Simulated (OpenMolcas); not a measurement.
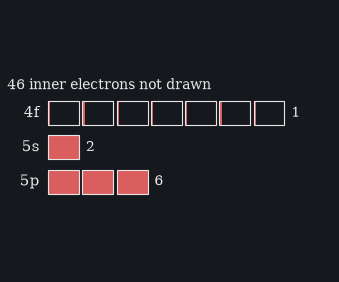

Figure 1. The outer shells of the leading configuration of the lowest level: a box for each of the 2l + 1 orbitals, shaded by the share of the shell that is filled, with the electron count at the right.

# Multiconfigurational calculation for Ce³⁺

Ce³⁺, among 8 point charges of −1.5 e at 2.79 Å, cube (Oh), whose field is part of the energies. Computed at this level: state-averaged SS-CASPT2, IPEA shift 0.25, imaginary shift 0.1 hartree, closed shells 5s 5p correlated, active space 1 electron in the shell 4f, basis ANO-RCC-VDZP, DKH2 scalar Hamiltonian, spin-orbit coupling by RASSI with atomic mean-field integrals (OpenMolcas).

### Summary

- outcome: converged
- energy of the lowest spin-free term: −8859.04985 hartree
- energy of the lowest spin-orbit level: −8859.05586 hartree
- CASPT2 correlation energy: −0.1716 hartree
- largest spread among components of a term: 11.6 cm⁻¹
- lowest reference weight: 0.949
- hardware: 1 thread of Arm Neoverse V1, 24 GiB of memory available, shared host
- wall time: 1.5 s

### Remarks

To bear in mind: point charges have no covalency.

### Input file
```
&GATEWAY
Coord
1

Ce 0.0 0.0 0.0
Basis=ANO-RCC-VDZP
Group=XYZ
NoMove
AngMom=0.0 0.0 0.0
AMFI
XField
4 Angstrom 0
1.610807 1.610807 1.610807 -1.500000
1.610807 1.610807 -1.610807 -1.500000
1.610807 -1.610807 1.610807 -1.500000
1.610807 -1.610807 -1.610807 -1.500000
&SEWARD
&RASSCF
FileOrb=start.orb
Symmetry=2
Spin=2
nActEl=1 0 0
Inactive=15 12
Ras2=0 7
CIRoot=7 7 1
SDav=7
CIMx=300
Iter=120 100
PrWF=0.3
OrbListing=Nothing
MaxOrb=0
>>> COPY $Project.JobIph JOB001
&RASSI
NrOfJobIphs=1 7
1 2 3 4 5 6 7
IphNames
JOB001
EJob
SpinOrbit
DIPRint=1.0
SOCoupling=1000.0
Subsets=2
Property=9
'ANGMOM' 1 'ANGMOM' 2 'ANGMOM' 3 'MLTPL  1' 1 'MLTPL  1' 2 'MLTPL  1' 3
'AMFI' 1 'AMFI' 2 'AMFI' 3
SOProperty=3
'ANGMOM' 1 'ANGMOM' 2 'ANGMOM' 3
>>> COPY JOB001 $Project.JobIph
&CASPT2
Multistate=7 1 2 3 4 5 6 7
NoMult
Frozen=14 9
IPEA=0.25
Imaginary=0.1
MaxIter=60
WThr=0.0 0.3 0.05
PrWF=0.5
NoMix
```

The file start.orb holds starting orbitals from an earlier step. A driver script formed the levels outside the program, from RASSI's spin-orbit matrix and the CASPT2 energies (for multi-state variants, the effective Hamiltonian), averaged over the components of each term or state. The log and the time are those of the CASPT2 step.

Run as:
```bash
OMP_NUM_THREADS=1 MOLCAS_MEM=2252 MOLCAS_PROJECT=a pymolcas a.inp > a.log  # once for each step of the input, in one work folder
```

### Output (extracts)
```
--- CASPT2 ---
Orbital specifications:
      -----------------------

      Symmetry species                           1   2
                                                ag  au
      Frozen orbitals                           14   9
      Inactive orbitals                          1   3
      Active orbitals                            0   7
      Secondary orbitals                        21  13
      Deleted orbitals                           0   0
      Number of basis functions                 36  32
Type of calculation                        SS-CASPT2
      Fock operator                              state-specific
      IPEA shift                                 0.25
      Real shift                                 0.00
      Imaginary shift                            0.10
      The input orbitals will be transformed to quasi-canonical
Reference energy:       -8858.8782139036
      E2 (Non-variational):      -0.1714483465
      Shift correction:          -0.0001790997
      E2 (Variational):          -0.1716274462
      Total energy:           -8859.0498413498
      Residual norm:              0.0000005885
      Reference weight:           0.94915
      Contributions to the CASPT2 correlation energy
      Active & Virtual Only:          0.0000000001
      One Inactive Excited:          -0.0260146835
      Two Inactive Excited:          -0.1454336631
Reference energy:       -8858.8782139036
      E2 (Non-variational):      -0.1714638260
      Shift correction:          -0.0001789444
      E2 (Variational):          -0.1716427704
      Total energy:           -8859.0498566740
      Residual norm:              0.0000005900
      Reference weight:           0.94915
      Contributions to the CASPT2 correlation energy
      Active & Virtual Only:          0.0000000001
      One Inactive Excited:          -0.0260181466
      Two Inactive Excited:          -0.1454456795
::    CASPT2 Root  1     Total energy:  -8859.04984135
::    CASPT2 Root  2     Total energy:  -8859.04985667
::    CASPT2 Root  3     Total energy:  -8859.04985393
::    CASPT2 Root  4     Total energy:  -8859.04896102
::    CASPT2 Root  5     Total energy:  -8859.04898671
::    CASPT2 Root  6     Total energy:  -8859.04901403
::    CASPT2 Root  7     Total energy:  -8859.04566737
```

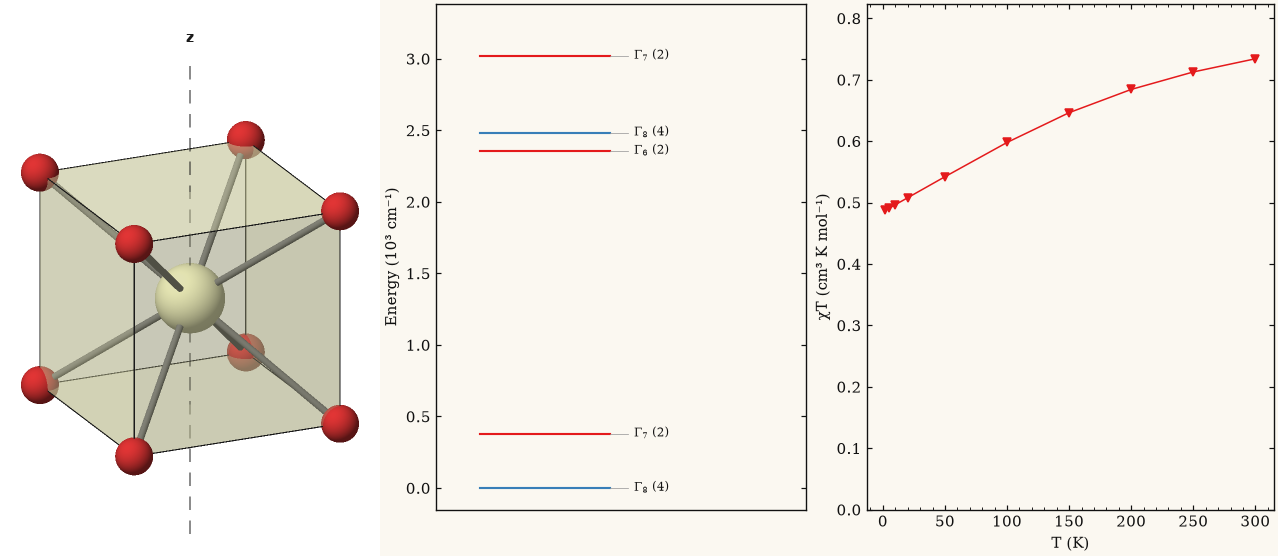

Figure 2. Ce³⁺ (4f) among 8 point charges of −1.5 e at 2.79 Å, arranged as: cube (Oh), with its levels and susceptibility. Labels give the representation in O, Td, D4 or D3 as the site allows (double group for half-integer spin) where it could be assigned and, in brackets, the degeneracy; spin-free states, where drawn, share the zero of the spin-orbit levels. Powder susceptibility by Van Vleck's formula. The ground level is Γ₈, 4-fold degenerate, 100 % from states of spin multiplicity 2, effective J = 2.50, with |mJ| = 1/2 the largest share (50 %). The next level lies at 380 cm⁻¹ (Γ₇). The lowest J multiplet spreads over 380 cm⁻¹. χT is 0.487 cm³ K mol⁻¹ at 2 K and 0.734 at 300 K, an effective moment of 2.42 μB.
